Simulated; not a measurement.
# V_O (site 1) in HfO2 (P2_1/c), charge 0

Aim: the structure, spin and electronic states of V_O (site 1) in HfO2 (P2_1/c) with charge 0. The model is a cell of 24 host atoms with 1 O taken out.

Program: an electronic-structure code. Level of theory: plane-wave PAW DFT, r2SCAN; relaxation and single points of a defect supercell. Results are calculated unless marked as measured.

## 1. Starting point

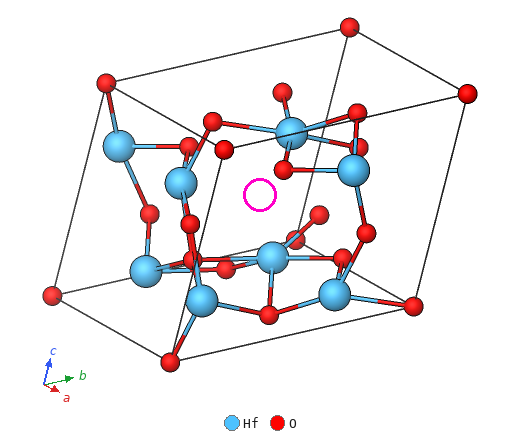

Start, viewed slightly off an axis; hafnium blue, oxygen red. A ring marks the centre wherever it is empty. Bonds to atoms that aren't drawn are left out. Some periodic images of atoms are drawn too.

The cell holds 23 atoms: 8 Hf and 15 O. Its edges and angles: a = 7.409 Å, b = 6.731 Å, c = 7.281 Å, α = 63.7°, β = 65.5°, γ = 61.8°. It derives from HfO2 (space group P2_1/c). Nearest the centre at fractional (0.530, 0.626, 0.304): Hf6 at 2.04 Å, Hf7 at 2.05 Å, Hf4 at 2.14 Å, O10 at 2.53 Å, O22 at 2.57 Å, O20 at 2.79 Å, O21 at 2.79 Å, O17 at 2.83 Å.

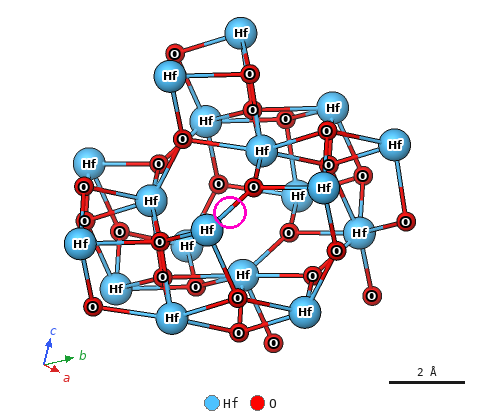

The atoms within 5 Å of the centre. A ring marks the centre wherever it is empty.

Screening for the image-charge correction: ε∞ = principal values (4.69, 5.07, 5.10), ε0 = principal values (14.94, 18.84, 20.97), from a response run on this crystal (DFPT, PBEsol) at that run's own cell.

The cell's shortest repeat is 6.7 Å.

## 2. Relaxing the atoms, r2SCAN

Each atom starts 0.05 Å or so off its site in a random direction. Forces are taken at one point at (¼, ¼, ¼).

The input, q0.relax/input.yaml:

```yaml
crystal:
  lattice:
    - [-0.87521973, 5.18131446, 5.22383692]
    - [4.23950636, 0.0, 5.22822711]
    - [5.1147261, 5.18131446, 0.00439019]
  atoms:
    - { symbol: Hf, position: [0.44512839, 0.26313306, 0.01304429] }
    - { symbol: Hf, position: [0.94512839, 0.76313306, 0.51304429] }
    - { symbol: Hf, position: [0.01304429, 0.77869425, 0.94512839] }
    - { symbol: Hf, position: [0.51304429, 0.27869425, 0.44512839] }
    - { symbol: Hf, position: [0.05487161, 0.23686694, 0.48695571] }
    - { symbol: Hf, position: [0.55487161, 0.73686694, 0.98695571] }
    - { symbol: Hf, position: [0.48695571, 0.72130575, 0.55487161] }
    - { symbol: Hf, position: [0.98695571, 0.22130575, 0.05487161] }
    - { symbol: O, position: [0.13639828, 0.84202371, 0.60597331] }
    - { symbol: O, position: [0.63639828, 0.34202371, 0.10597331] }
    - { symbol: O, position: [0.10597331, 0.41560471, 0.13639828] }
    - { symbol: O, position: [0.60597331, 0.91560471, 0.63639828] }
    - { symbol: O, position: [0.36360172, 0.65797629, 0.89402669] }
    - { symbol: O, position: [0.86360172, 0.15797629, 0.39402669] }
    - { symbol: O, position: [0.39402669, 0.08439529, 0.36360172] }
    - { symbol: O, position: [0.89402669, 0.58439529, 0.86360172] }
    - { symbol: O, position: [0.30389799, 0.04036516, 0.0295775] }
    - { symbol: O, position: [0.80389799, 0.54036516, 0.5295775] }
    - { symbol: O, position: [0.0295775, 0.12615934, 0.80389799] }
    - { symbol: O, position: [0.19610201, 0.45963484, 0.4704225] }
    - { symbol: O, position: [0.69610201, 0.95963484, 0.9704225] }
    - { symbol: O, position: [0.4704225, 0.37384066, 0.69610201] }
    - { symbol: O, position: [0.9704225, 0.87384066, 0.19610201] }
  host:
    repeats: [1, 1, 1]
    atoms:
      - { symbol: Hf, position: [0.44512839, 0.26313306, 0.01304429] }
      - { symbol: Hf, position: [0.94512839, 0.76313306, 0.51304429] }
      # ... 22 more atoms of the perfect host
basis:
  ecutwfc: 500
  xc_grid: 2
hamiltonian:
  xc: r2scan
  pseudopotentials: { kind: paw, paw: { folder: soft_1 } }
kpoints:
  mp_grid: { grid: [1, 1, 1], shift: [0.25, 0.25, 0.25] }
scf:
  occupations: { method: fixed }
  max_iter: 100
output:
  forces: true
  charged_corrections:
    epsilon: [[5.04, 0.0, 0.14], [0.0, 5.07, 0.0], [0.14, 0.0, 4.75]]
    static_epsilon: [[20.65, 0.0, 1.35], [0.0, 18.84, 0.0], [1.35, 0.0, 15.26]]
    defect_position: [0.529578, 0.626159, 0.303898]
relax:
  f_tol: 0.02
  max_steps: 80
  random_displacement: { amplitude: 0.05, seed: 1022 }
checkpoint:
  write: "../q0.relax.run"
  compress: false
  write_wavefunctions: true
  write_every: 100000
```

On the command line:

```bash
$ dft run input.yaml --threads 4 --pin off --max-ram 7536MiB --backend cpu --events-out ev --progress --plain --runs-dir out
```

Numbers of over 12 decimals in the logs are rounded to 6 here.

Output:

```text
[... repeated set-up lines and file paths are left out, and long positions are rounded to six places ...]
Engine: dft, aarch64-unknown-linux-gnu
Pseudopotentials: kind: paw
Pseudopotential: Hf, paw, valence charge 26, recommended cutoff 500 eV (meta_gga), soft_1/Hf.paw
Pseudopotential: O, paw, valence charge 6, recommended cutoff 500 eV (meta_gga), soft_1/O.paw
Functional definition: r2SCAN
  parameter k0 = 0.174
  parameter k1 = 0.065
  parameter a1 = 4.9479
  exchange = r2scan_x(k0 = k0, k1 = k1, a1 = a1)
  correlation = r2scan_c
Crystal: 23 atoms, lattice volume = 276.914 Å³
Basis set: ecut = 500 eV, 7031 PW (Γ), exchange–correlation on 120×100×108 points (8 copies of the dense FFT grid, shifted against one another)
Bands: 179, of which v1, the nominal top of the filled ones, is band 149 counted from 1 (148 counted from 0)
Symmetry: 1 space group operations
k-points: 1
Non-local potential: Hf, projectors of the file, l = 0: 3, l = 1: 2, l = 2: 2, l = 3: 3
Non-local potential: O, projectors of the file, l = 0: 2, l = 1: 2, l = 2: 1
PAW form: soft (Blöchl's): semilocal exchange-correlation on the pseudo side does not see the compensation charge
PAW frozen core: Hf, regenerated for the run's functional (the file was generated under x = pbe(κ = 0.804, μ = 0.219515), c = pbe(β = 0.066725))
PAW frozen core: O, regenerated for the run's functional (the file was generated under x = pbe(κ = 0.804, μ = 0.219515), c = pbe(β = 0.066725))
PAW one-centre angular grid: Hf, 974 points (default); XC on 224 Gauss nodes
PAW one-centre angular grid: O, 302 points (default); XC on 160 Gauss nodes
Initial density: superposition of atomic densities (chi_scale 0.1, normalization cell, long waves kept (reshape's long-wave potential 0.13 eV rms))
Initial wavefunctions: pseudopotential atomic-orbital guess
Functional: x = r2scan, c = r2scan; τ floored in thin density (d = 2e-4 eV/Å³)
SCF iter   1: F=—  HF=-134446.489140 eV  |F-HF|=—  |Δ(HF+E_count)|=         —  Δρ=8.87e-2  dr2=1.89e1  dr2_τ=1.09e0  ethr=3.10e-3  ⟨swp⟩=4.0  Hψ=483  notcnv=0  defer=24
preconditioner: auto → Resta (q_TF=auto, 2.762 Å⁻¹)  ε∞=4.6  [insulator: Δε(μ)=2.225 eV  Ē_g=19.857 eV  n_scr=100 (ndim 8)  ℏωp=37.5 eV  f_vac=0.013  ε∞_Penn≈4.6]
SCF iter   2: F=—  HF=-134444.387459 eV  |F-HF|=—  |Δ(HF+E_count)|=    2.10e0  Δρ=4.35e-2  dr2=4.87e0  dr2_τ=3.51e-1  ethr=3.10e-3  ⟨swp⟩=3.0  Hψ=356  notcnv=0  defer=28
SCF iter   3: F=—  HF=-134444.145741 eV  |F-HF|=—  |Δ(HF+E_count)|=   2.42e-1  Δρ=2.31e-2  dr2=1.38e0  dr2_τ=1.29e-1  ethr=1.64e-3  ⟨swp⟩=2.0  Hψ=314  notcnv=0  defer=25
SCF iter   4: F=—  HF=-134443.950255 eV  |F-HF|=—  |Δ(HF+E_count)|=   1.95e-1  Δρ=7.72e-3  dr2=1.24e-1  dr2_τ=1.02e-2  ethr=4.62e-4  ⟨swp⟩=3.0  Hψ=311  notcnv=0  defer=28
SCF iter   5: F=—  HF=-134443.992601 eV  |F-HF|=—  |Δ(HF+E_count)|=   4.23e-2  Δρ=3.58e-3  dr2=3.55e-2  dr2_τ=4.90e-3  ethr=4.15e-5  ⟨swp⟩=2.0  Hψ=318  notcnv=0  defer=28
SCF iter   6: F=—  HF=-134443.978305 eV  |F-HF|=—  |Δ(HF+E_count)|=   1.43e-2  Δρ=7.59e-4  dr2=1.71e-3  dr2_τ=1.79e-4  ethr=1.19e-5  ⟨swp⟩=2.0  Hψ=306  notcnv=0  defer=28
SCF iter   7: F=—  HF=-134443.979455 eV  |F-HF|=—  |Δ(HF+E_count)|=   1.15e-3  Δρ=3.66e-4  dr2=3.68e-4  dr2_τ=4.60e-5  ethr=5.72e-7  ⟨swp⟩=2.0  Hψ=306  notcnv=0  defer=28
SCF iter   8: F=—  HF=-134443.979527 eV  |F-HF|=—  |Δ(HF+E_count)|=   7.19e-5  Δρ=2.26e-4  dr2=1.18e-4  dr2_τ=1.43e-5  ethr=1.23e-7  ⟨swp⟩=2.0  Hψ=304  notcnv=0  defer=28
SCF iter   9: F=—  HF=-134443.979416 eV  |F-HF|=—  |Δ(HF+E_count)|=   1.11e-4  Δρ=6.48e-5  dr2=1.14e-5  dr2_τ=9.90e-7  ethr=3.95e-8  ⟨swp⟩=2.0  Hψ=303  notcnv=0  defer=28
SCF iter  10: F=-134443.979417 eV  HF=-134443.979419 eV  |F-HF|=1.30e-6  |Δ(HF+E_count)|=   2.34e-6  Δρ=3.50e-5  dr2=2.85e-6  dr2_τ=3.88e-7  ethr=3.36e-9  ⟨swp⟩=5.0  Hψ=631  notcnv=0
SCF 1 converged in 10 iterations: F = -134443.979417 eV  dr2 = 2.85e-6
  greatest PAW one-centre occupation: 0.999 electrons in one spin orbital (limit 2), on the Hf atom at site 0 (counted from 0), in its partial waves of l = 3
relax step   1: F+E_penalty+E_count = -134443.97941738 eV  Δ(F+E_penalty+E_count) = +0.000e0 eV  max|allowed force component| = 1.466e0 eV/Å  Δτ_max = 0.0000 Å  (10 SCF iters, dr2 threshold 1.00e-5 eV, accepted)
[... the SCF cycles and remarks between the steps are left out from here to the last step ...]
relax step   2: F+E_penalty+E_count = -134444.35646348 eV  Δ(F+E_penalty+E_count) = -3.770e-1 eV  max|allowed force component| = 1.079e0 eV/Å  Δτ_max = 0.1393 Å  (7 SCF iters, dr2 threshold 1.00e-4 eV, accepted)
relax step   3: F+E_penalty+E_count = -134444.56220103 eV  Δ(F+E_penalty+E_count) = -2.057e-1 eV  max|allowed force component| = 3.291e-1 eV/Å  Δτ_max = 0.0818 Å  (7 SCF iters, dr2 threshold 7.27e-5 eV, accepted)
relax step   4: F+E_penalty+E_count = -134444.53071982 eV  Δ(F+E_penalty+E_count) = +3.148e-2 eV  max|allowed force component| = 3.858e-1 eV/Å  Δτ_max = 0.0933 Å  (7 SCF iters, dr2 threshold 1.01e-5 eV, rejected (line search))
relax step   5: F+E_penalty+E_count = -134444.58985440 eV  Δ(F+E_penalty+E_count) = -2.765e-2 eV  max|allowed force component| = 4.978e-2 eV/Å  Δτ_max = 0.0304 Å  (9 SCF iters, accepted)
SCF iter   1: F=—  HF=-134444.588283 eV  |F-HF|=—  |Δ(HF+E_count)|=         —  Δρ=9.03e-4  dr2=1.17e-3  dr2_τ=1.91e-2  ethr=5.96e-6  ⟨swp⟩=5.0  Hψ=390  notcnv=0  defer=28
SCF iter   2: F=—  HF=-134444.590237 eV  |F-HF|=—  |Δ(HF+E_count)|=   1.95e-3  Δρ=4.63e-4  dr2=2.98e-4  dr2_τ=3.32e-5  ethr=3.92e-7  ⟨swp⟩=2.0  Hψ=344  notcnv=0  defer=28
SCF iter   3: F=—  HF=-134444.590226 eV  |F-HF|=—  |Δ(HF+E_count)|=   1.06e-5  Δρ=1.28e-4  dr2=2.34e-5  dr2_τ=4.05e-6  ethr=1.00e-7  ⟨swp⟩=2.0  Hψ=296  notcnv=0  defer=28
SCF iter   4: F=—  HF=-134444.590511 eV  |F-HF|=—  |Δ(HF+E_count)|=   2.85e-4  Δρ=5.08e-5  dr2=4.56e-6  dr2_τ=6.95e-7  ethr=7.85e-9  ⟨swp⟩=2.0  Hψ=301  notcnv=0  defer=26
SCF iter   5: F=—  HF=-134444.590510 eV  |F-HF|=—  |Δ(HF+E_count)|=   9.95e-7  Δρ=1.67e-5  dr2=4.90e-7  dr2_τ=7.67e-8  ethr=1.53e-9  ⟨swp⟩=2.0  Hψ=301  notcnv=0  defer=26
SCF iter   6: F=—  HF=-134444.590509 eV  |F-HF|=—  |Δ(HF+E_count)|=   4.79e-8  Δρ=8.96e-6  dr2=1.42e-7  dr2_τ=1.56e-8  ethr=3.36e-11  ⟨swp⟩=5.0  Hψ=779  notcnv=0
SCF iter   7: F=-134444.590510 eV  HF=-134444.590510 eV  |F-HF|=6.14e-9  |Δ(HF+E_count)|=   5.15e-8  Δρ=3.95e-6  dr2=2.85e-8  dr2_τ=3.91e-9  ethr=3.36e-11  ⟨swp⟩=4.0  Hψ=629  notcnv=0
SCF 6 converged in 7 iterations: F = -134444.590510 eV  dr2 = 2.85e-8
relax step   6: F+E_penalty+E_count = -134444.59050952 eV  Δ(F+E_penalty+E_count) = -6.551e-4 eV  max|allowed force component| = 1.859e-2 eV/Å  Δτ_max = 0.0109 Å  (7 SCF iters, accepted)
NSCF: frozen V_eff on 1 k-points
the band table was solved once a step of the walk had ended and its energy, with any forces and stress, was formed, with the checks that follow a solve (742 applications of the Hamiltonian). They found nothing against the state; [...]
iter 1 solved again at ethr=9.58e-12 eV; its pass at ethr=3.10e-3 eV (dr2=2.85e-8 eV) is discarded
SCF iter   1: F=—  HF=-134444.590510 eV  |F-HF|=—  |Δ(HF+E_count)|=         —  Δρ=3.95e-6  dr2=2.85e-8  dr2_τ=3.91e-9  ethr=9.58e-12  ⟨swp⟩=2.0  Hψ=498  notcnv=0
SCF iter   2: F=-134444.590510 eV  HF=-134444.590510 eV  |F-HF|=4.05e-9  |Δ(HF+E_count)|=   7.86e-9  Δρ=2.09e-6  dr2=9.95e-9  dr2_τ=6.53e-10  ethr=9.57e-12  ⟨swp⟩=4.0  Hψ=568  notcnv=0
SCF 7 converged in 2 iterations: F = -134444.590510 eV  dr2 = 9.95e-9
NSCF: frozen V_eff on 1 k-points
the band table was solved once a step of the walk had ended and its energy, with any forces and stress, was formed, with the checks that follow a solve (567 applications of the Hamiltonian). They found nothing against the state; [...]
SCF converged after 2 iterations
Free energy (F): -134444.590510 eV
Harris-Foulkes:  -134444.590510 eV  (|F-HF|=4.05e-9)
Internal energy: -134444.590510 eV  (E = F + TS)
E sigma→0 (E₀):  -134444.590510 eV
Fermi energy:    15.186811 eV
--- Per-component energies (eV) ---
  E_band       = -673.434745
  E_kinetic    = 5789.212692
  E_local      = -59582.121513  (includes V_loc(G=0)·N_el)
  E_nonlocal   = 1261.397698
  E_hartree    = 28322.106498
  E_xc         = -3083.801327
  E_vxc        = -3780.086905  (∫ρ·V_xc dr)
  E_paw        = -64256.559357  (= ΣΔE_a)
  E_vpaw       = -1214.533519  (= ΣTr[D̂ρ^β])
  E_aug_tail   = 0.004780  (compensation charges beyond the density's cutoff)
  E_vtau       = 208.477391  (kinetic-family band-sum trace: ∫τ·v_τ [+ j·A + Jᵃ·Aᵃ] dr)
  E_ewald      = -42896.923297
  E_core_change = 2.093316  (= ΣΔE_core)
  E_smearing   = -0.000000  (= −TS)
  E_closure    = 0.000000  (closes the sum)
  Σ components = -134444.590510   (vs F -134444.590510, Δ=0.00e0)
--- Forces (eV/Å), atoms counted from 1 ---
  atom   1  Hf     0.01862177     0.00926348     0.00647983
  atom   2  Hf     0.00468967     0.01105655     0.00726905
  atom   3  Hf    -0.00665051    -0.00187869     0.00174116
  atom   4  Hf     0.00815869     0.00838463     0.01148131
  atom   5  Hf    -0.00543210     0.01084497     0.00832357
  atom   6  Hf     0.00466903     0.00692744    -0.01441152
  atom   7  Hf    -0.00194964    -0.01303136     0.00456093
  atom   8  Hf     0.00349693     0.00094342     0.00540306
  atom   9  O     -0.00411474     0.00170509    -0.01067402
  atom  10  O     -0.00542889    -0.00216400    -0.00667562
  atom  11  O     -0.00117756    -0.00886910     0.00584218
  atom  12  O     -0.00902121    -0.00983533    -0.00257708
  atom  13  O     -0.00411337     0.00843415     0.01263875
  atom  14  O     -0.00741579     0.00807038    -0.00259148
  atom  15  O     -0.00411003    -0.00972013    -0.00619140
  atom  16  O     -0.00072984    -0.01265580    -0.00587026
  atom  17  O     -0.00042037    -0.00370221    -0.00413332
  atom  18  O      0.00470600     0.00658184     0.00191583
  atom  19  O      0.00272225     0.00014799    -0.00231597
  atom  20  O      0.00161395    -0.00412740    -0.00677894
  atom  21  O     -0.00475255    -0.00018652    -0.00301481
  atom  22  O      0.00060353    -0.00068576     0.00197775
  atom  23  O      0.00595643    -0.00469524    -0.00092684
  max |Σ_I F_I| component: 1.47e-3 eV/Å
--- Band table (eV) ---
  k-point 0: bands = ["-49.7477", "-49.7366", "-49.7285", "-49.7049", [... 171 left out ...] "20.9252", "21.0826", "21.1830", "21.3412"]
--- Relaxed structure (6 steps of the walk, 5 accepted, 0 SCFs on fresh bases) ---
  F+E_penalty+E_count = -134444.59050952 eV   max|allowed force component| = 1.859e-2 eV/Å
  atoms:
    - { symbol: Hf, position: [0.445691, 0.265815, 0.012657] }
    - { symbol: Hf, position: [0.948505, 0.762002, 0.511269] }
    - { symbol: Hf, position: [0.010825, 0.777869, 0.946908] }
    - { symbol: Hf, position: [0.517720, 0.279099, 0.442425] }
    - { symbol: Hf, position: [0.058236, 0.234058, 0.486592] }
    - { symbol: Hf, position: [0.559179, 0.734557, 0.986480] }
    - { symbol: Hf, position: [0.488952, 0.720471, 0.555207] }
    - { symbol: Hf, position: [0.992337, 0.220447, 0.053789] }
    - { symbol: O, position: [0.135771, 0.841100, 0.608144] }
    - { symbol: O, position: [0.634500, 0.350237, 0.107148] }
    - { symbol: O, position: [0.110811, 0.416155, 0.132014] }
    - { symbol: O, position: [0.606108, 0.917568, 0.635214] }
    - { symbol: O, position: [0.367124, 0.655973, 0.891993] }
    - { symbol: O, position: [0.868279, 0.155919, 0.392911] }
    - { symbol: O, position: [0.396037, 0.080003, 0.359163] }
    - { symbol: O, position: [0.895249, 0.582709, 0.865667] }
    - { symbol: O, position: [0.305067, 0.027983, 0.044872] }
    - { symbol: O, position: [0.802460, 0.532288, 0.538410] }
    - { symbol: O, position: [0.046998, 0.122242, 0.801142] }
    - { symbol: O, position: [0.200857, 0.467581, 0.453619] }
    - { symbol: O, position: [0.697621, 0.967831, 0.957515] }
    - { symbol: O, position: [0.462096, 0.378320, 0.691572] }
    - { symbol: O, position: [0.952064, 0.881437, 0.197553] }
```

It took 32 s on 4 threads of Arm Neoverse V2, shared host; peak memory 0.79 GiB; 2 min of CPU time.

The steps of the relaxation:

| step | energy less that of the first step (eV) | largest force component (eV/Å) |
| --- | --- | --- |
| 1 | 0.0000 | 1.4661 |
| 2 | -0.3770 | 1.0786 |
| 3 | -0.5828 | 0.3291 |
| 4 | -0.5513 | 0.3858 |
| 5 | -0.6104 | 0.0498 |
| 6 | -0.6111 | 0.0186 |

Relaxation step 4 was tried and not accepted.

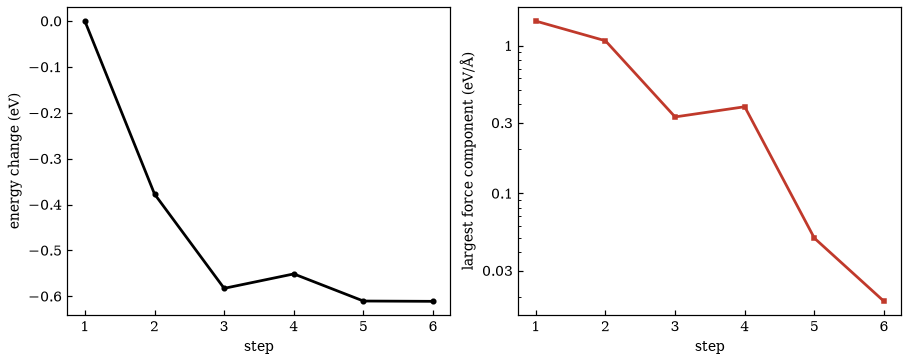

Energy and largest force along the relaxation.

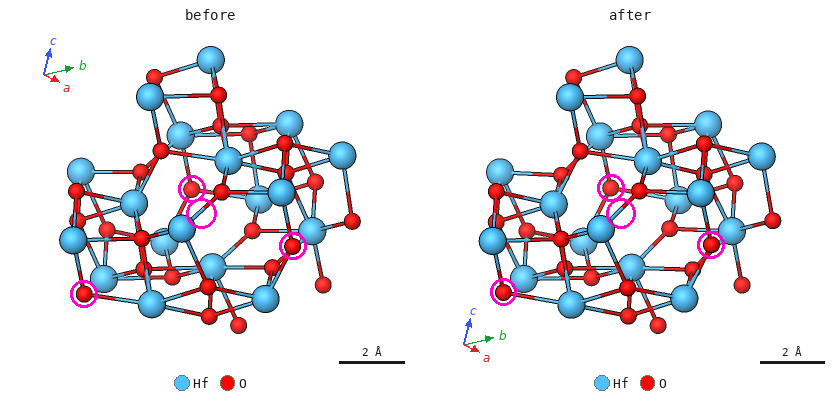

Before and after: the atoms that start within 5 Å of the centre. O23, which moves most, is ringed if it is among them. A ring with no atom in it marks the empty centre.

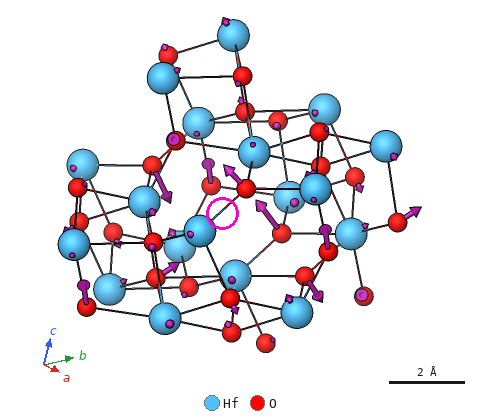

Displacements in the relaxation from the typed sites near the centre, exaggerated, the mean shift taken out; the longest in the cell stands for 0.13 Å. A ring marks the centre wherever it is empty.

The atoms that moved most (Å, from the sites as typed, ahead of the random displacement, the mean shift of all atoms taken out):

| atom | dx | dy | dz | length |
| --- | --- | --- | --- | --- |
| O23 | 0.063 | -0.089 | -0.063 | 0.126 |
| O17 | 0.032 | 0.083 | -0.065 | 0.111 |
| O19 | -0.039 | 0.074 | 0.064 | 0.105 |
| O20 | -0.050 | -0.064 | 0.060 | 0.101 |
| O21 | -0.026 | -0.061 | 0.044 | 0.079 |
| O22 | 0.010 | -0.068 | -0.027 | 0.074 |
| O18 | 0.019 | 0.036 | -0.056 | 0.070 |
| O10 | 0.049 | -0.006 | 0.026 | 0.056 |

Final coordinates:

```xyz
23
Lattice="-0.8752 5.1813 5.2238 4.2395 0.0000 5.2282 5.1147 5.1813 0.0044" Properties=species:S:1:pos:R:3 pbc="T T T"
Hf    0.8016    2.3748    3.7180
Hf    5.0154    7.5635    8.9410
Hf    8.1315    4.9623    4.1276
Hf    2.9930    4.9748    4.1656
Hf    3.4301    2.8229    1.5301
Hf    7.6703    8.0085    6.7658
Hf    5.4662    5.4101    6.3234
Hf    0.3412    5.4203    6.3366
O     6.5575    3.8545    5.1094
O     1.4775    3.8427    5.1461
O     2.3425    1.2582    2.7552
O     6.6085    6.4317    7.9663
O     7.0220    6.5239    5.3513
O     1.9107    6.5346    5.3527
O     1.8296    3.9129    2.4887
O     6.1145    9.1239    7.7270
O     0.0811    1.8131    1.7401
O     4.3081    6.9475    6.9772
O     4.5747    4.3945    0.8881
O     4.1267    3.3910    3.4959
O     8.3900    8.5758    8.7085
O     4.7367    5.9775    4.3949
O     3.9140    5.9565    9.5826
```

The largest force component ends at 0.0186 eV/Å, within the tolerance of 0.02 eV/Å. The energy fell by 0.61 eV, counted from the randomly displaced start.

Neighbours of the ideal centre at the end:

```
atom  distance (Å)
 Hf6         2.039
 Hf7         2.057
 Hf4         2.125
 O10         2.484
 O22         2.539
 O17         2.733
 O20         2.736
 O18         2.847
 O21         2.857
 O15         2.893
```

(Part 1 of 2 ends here.)

[Logs are printed without paths, hosts, clocks, repeated set-up lines and the standing remarks that a program may print on its own settings, such as how far it seeks lower states.]

[Hosts, paths, dates, database ids (printed as entryN), source tags and the programs' standing remarks are cut or masked in the printed files.]

[A defect's name tells the site on which it was built; relaxed atoms can leave that site.]

[For some hosts the program warned that the k-mesh of the response run may be too coarse for force constants and the static dielectric constant; such warnings are not shown here.]
